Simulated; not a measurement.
# Geometry relaxation, with input and output: AlPH6

The run: geometry relaxation of AlPH6, SMILES [AlH3-][PH3+]. Method and program: RKS PBE0-D4/def2-TZVP.

The geometry: PBE-D4/def2-SVP start. Figures and captions count atoms from 1; the log counts them from 0 in places.

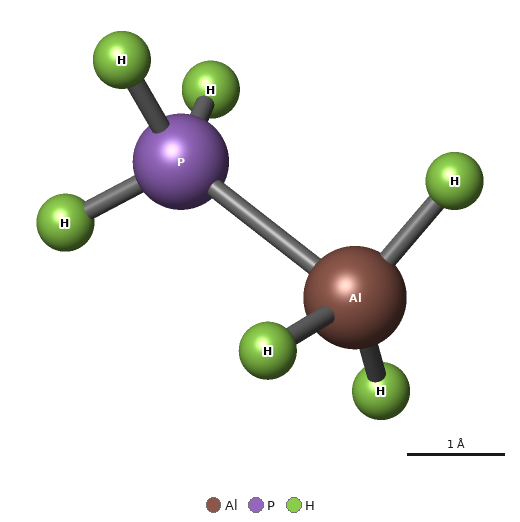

**Figure 1.** The structure as given in the input (ball-and-stick view, seen at a tilt). Sticks mark near contacts.

## The input
```yaml
crystal:
  periodic: [false, false, false]
  atoms:
    - {symbol: Al, position_ang: [-0.477449, 0.168741, -1.369850]}
    - {symbol: P, position_ang: [0.371696, -0.137254, 0.994933]}
    - {symbol: H, position_ang: [0.031496, -1.252000, -1.936263]}
    - {symbol: H, position_ang: [-2.034137, 0.336868, -0.986490]}
    - {symbol: H, position_ang: [0.383177, 1.489650, -1.705900]}
    - {symbol: H, position_ang: [0.169174, 0.907436, 1.949959]}
    - {symbol: H, position_ang: [1.768810, -0.344721, 1.217224]}
    - {symbol: H, position_ang: [-0.120667, -1.225820, 1.780486]}
basis:
  gaussian: {orbitals: def2-TZVP}
hamiltonian: {xc: pbe0, dispersion: d4}
relax: {f_tol: 0.005, max_steps: 150}
```

Command:
```bash
dft run in.yaml --threads 4 --pin off --events-out ev --progress --plain --max-ram 10444MiB
```

## Output
```
Functional definition: PBE0
  name "PBE0"
  cite "Adamo & Barone, J. Chem. Phys. 110, 6158 (1999) doi:10.1063/1.478522"
  cite "Perdew, Burke & Ernzerhof, Phys. Rev. Lett. 77, 3865 (1996) doi:10.1103/PhysRevLett.77.3865"
  parent pbe
  parameter a = 0.25
  parameter kappa = 0.804
  parameter beta = 0.06672455060314922
  exchange = (1 - a)*pbe_x(kappa = kappa, mu = beta*pi^2/3) + a*exact_x
  correlation = pbe_c(beta = beta)
825 factors; their error is unknown
mean field evaluation 1: about -15975.7513 eV, gradient 1.2e1 eV
mean field evaluation 2: about -15976.2859 eV, gradient 4.3e0 eV
mean field evaluation 4: about -15976.3532 eV, gradient 2.5e-1 eV
mean field evaluation 8: about -15976.3735 eV, gradient 1.5e-2 eV
mean field -15976.37351772 eV, -587.1208976014 hartree, gradient 1.6e-5 eV, S^2 0.000000; 0 other end points of the search recorded, 0 dependent functions left out
the calculation of the forces begins
reference -15976.37355410 eV, -587.1208989383 hartree; 17, 17 occupied and 93, 93 virtual orbitals, 825 factors
relax step   1: F+E_penalty+E_count = -15976.48258380 eV  Δ(F+E_penalty+E_count) = +0.000e0 eV  max|allowed force component| = 5.518e-1 eV/Å  Δτ_max = 0.0000 Å  (22 SCF iters, accepted)
these checks for a lower state are left out or cut short: starts, cluster_reference, orbital_swaps, neighbouring_geometries, increment
825 factors; their error is unknown
mean field evaluation 16: about -15976.3690 eV, gradient 2.2e-3 eV
mean field -15976.38916888 eV, -587.1214727709 hartree, gradient 1.5e-5 eV, S^2 0.000000; 0 other end points of the search recorded, 0 dependent functions left out
the calculation of the forces begins
reference -15976.38920517 eV, -587.1214741044 hartree; 17, 17 occupied and 93, 93 virtual orbitals, 825 factors
relax step   2: F+E_penalty+E_count = -15976.49873076 eV  Δ(F+E_penalty+E_count) = -1.615e-2 eV  max|allowed force component| = 1.916e-1 eV/Å  Δτ_max = 0.0167 Å  (25 SCF iters, accepted)
these checks for a lower state are left out or cut short: starts, cluster_reference, orbital_swaps, neighbouring_geometries, increment
825 factors; their error is unknown
mean field -15976.39054329 eV, -587.1215232795 hartree, gradient 1.7e-5 eV, S^2 0.000000; 0 other end points of the search recorded, 0 dependent functions left out
the calculation of the forces begins
reference -15976.39057954 eV, -587.1215246118 hartree; 17, 17 occupied and 93, 93 virtual orbitals, 825 factors
relax step   3: F+E_penalty+E_count = -15976.50024145 eV  Δ(F+E_penalty+E_count) = -1.511e-3 eV  max|allowed force component| = 3.738e-3 eV/Å  Δτ_max = 0.0066 Å  (25 SCF iters, accepted)
825 factors; their error is unknown
mean field evaluation 32: about -15976.2992 eV, gradient 4.4e0 eV
```

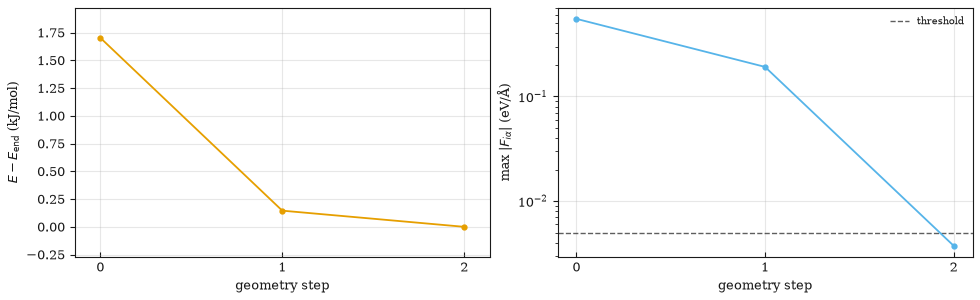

**Figure 2.** Progress of the relaxation, step by step (the first geometry is step 0 here and step 1 in the log).

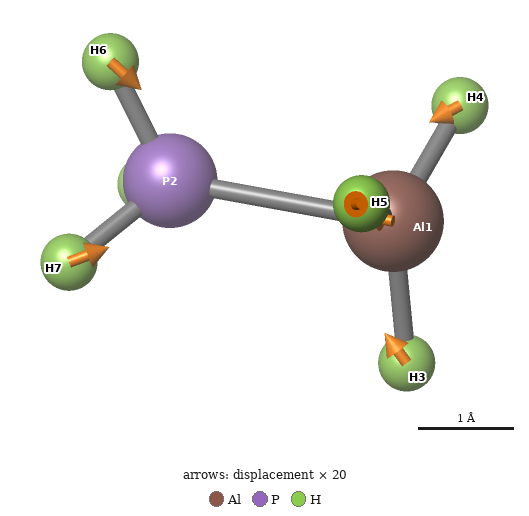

**Figure 3.** The starting structure with the displacements as orange arrows, magnified 20 times (ball-and-stick view, seen at a tilt). The two geometries are laid on each other by the best rigid fit. The largest moves after the best rigid fit, 0.023 Å, are those of H7 and H8. By element the largest moves are H 0.023 Å, Al 0.016 Å. P stays in place. Among the contacts that change: P2–H6 1.430 → 1.409 Å, Al1–P2 2.531 → 2.514 Å, Al1–H3 1.612 → 1.598 Å. Over 2 geometry steps the energy falls by 1.70 kJ/mol. The largest force component goes from 0.55 to 0.0037 eV/Å. (Atoms are counted from 1 in the order of the input.)

```
mean field -15976.39054329 eV, -587.1215232795 hartree, gradient 1.7e-5 eV, S^2 0.000000; 1 other end points of the search recorded, 0 dependent functions left out
the calculation of the forces begins
reference -15976.39057954 eV, -587.1215246118 hartree; 17, 17 occupied and 93, 93 virtual orbitals, 825 factors
Total energy: -15976.50027770 eV, -587.1255559448 hartree
Atom 0 at    -0.472059     0.166915    -1.354480 Å, force     0.000871    -0.000325     0.001001 eV/Å
Atom 1 at     0.371450    -0.137046     0.994620 Å, force    -0.002055     0.001156    -0.003000 eV/Å
Atom 2 at     0.029996    -1.240687    -1.920089 Å, force     0.000291    -0.001271     0.000319 eV/Å
Atom 3 at    -2.016434     0.334663    -0.979965 Å, force    -0.000560     0.000130     0.001302 eV/Å
Atom 4 at     0.379780     1.475822    -1.692949 Å, force     0.001189     0.000609     0.000401 eV/Å
Atom 5 at     0.167186     0.896877     1.930472 Å, force    -0.001484     0.003209     0.001563 eV/Å
Atom 6 at     1.750255    -0.340237     1.204815 Å, force     0.003738    -0.000011    -0.001879 eV/Å
Atom 7 at    -0.118074    -1.213406     1.761674 Å, force    -0.001990    -0.003497     0.000293 eV/Å
Dipole moment:     0.291050    -0.104923     0.810615 e Å
```

## Trajectory as extended XYZ (Å, eV, eV/Å), 3 frames, from step=1 to step=3
```
8
Properties=species:S:1:pos:R:3:forces:R:3 step=1 energy=-15976.48258
Al   -0.4774    0.1687   -1.3699    0.0030  -0.0008   0.0081
P     0.3717   -0.1373    0.9949    0.1954  -0.0696   0.5518
H     0.0315   -1.2520   -1.9363   -0.0586   0.1612   0.0630
H    -2.0341    0.3369   -0.9865    0.1759  -0.0192  -0.0445
H     0.3832    1.4896   -1.7059   -0.0971  -0.1498   0.0365
H     0.1692    0.9074    1.9500    0.0525  -0.2993  -0.2911
H     1.7688   -0.3447    1.2172   -0.4076   0.0621  -0.0808
H    -0.1207   -1.2258    1.7805    0.1364   0.3153  -0.2431
8
Properties=species:S:1:pos:R:3:forces:R:3 step=2 energy=-15976.49873
Al   -0.4738    0.1675   -1.3598    0.0059  -0.0020   0.0178
P     0.3709   -0.1368    0.9935    0.0687  -0.0247   0.1916
H     0.0299   -1.2415   -1.9236   -0.0057   0.0136   0.0039
H    -2.0184    0.3344   -0.9813    0.0142  -0.0008  -0.0061
H     0.3796    1.4775   -1.6953   -0.0089  -0.0126   0.0010
H     0.1677    0.9005    1.9360    0.0167  -0.0995  -0.0982
H     1.7557   -0.3417    1.2077   -0.1362   0.0210  -0.0278
H    -0.1195   -1.2170    1.7670    0.0452   0.1051  -0.0822
8
Properties=species:S:1:pos:R:3:forces:R:3 step=3 energy=-15976.50024
Al   -0.4721    0.1669   -1.3545    0.0009  -0.0003   0.0010
P     0.3715   -0.1370    0.9946   -0.0021   0.0012  -0.0030
H     0.0300   -1.2407   -1.9201    0.0003  -0.0013   0.0003
H    -2.0164    0.3347   -0.9800   -0.0006   0.0001   0.0013
H     0.3798    1.4758   -1.6929    0.0012   0.0006   0.0004
H     0.1672    0.8969    1.9305   -0.0015   0.0032   0.0016
H     1.7503   -0.3402    1.2048    0.0037   0.0000  -0.0019
H    -0.1181   -1.2134    1.7617   -0.0020  -0.0035   0.0003
```

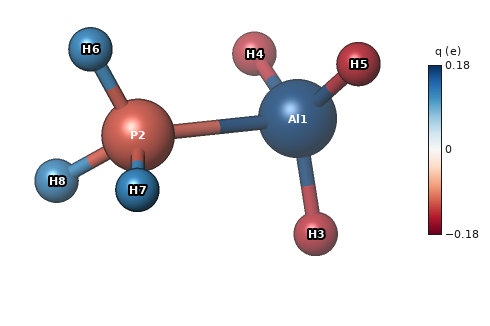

**Figure 4.** Mulliken charges, as the colour of each atom (ball-and-stick view, seen at a tilt; atoms are numbered from 1 in the order of the input). By element: Al +0.17, P −0.11 and H −0.14 to +0.12 e.

## Results in brief

- outcome: converged
- total energy: −15976.5003 eV
- mean-field energy: −15976.3906 eV
- dispersion energy: −0.1097 eV
- SCF solution under orbital rotations: stable
- largest force (length of the vector) at the end: 0.004 eV/Å
- dipole moment: 4.17 D
- hardware: 4 threads of Arm Neoverse V1, 23 GiB of memory available, shared host
- wall time: 3.2 s (CPU time 12 s)
- peak memory: 0.18 GiB
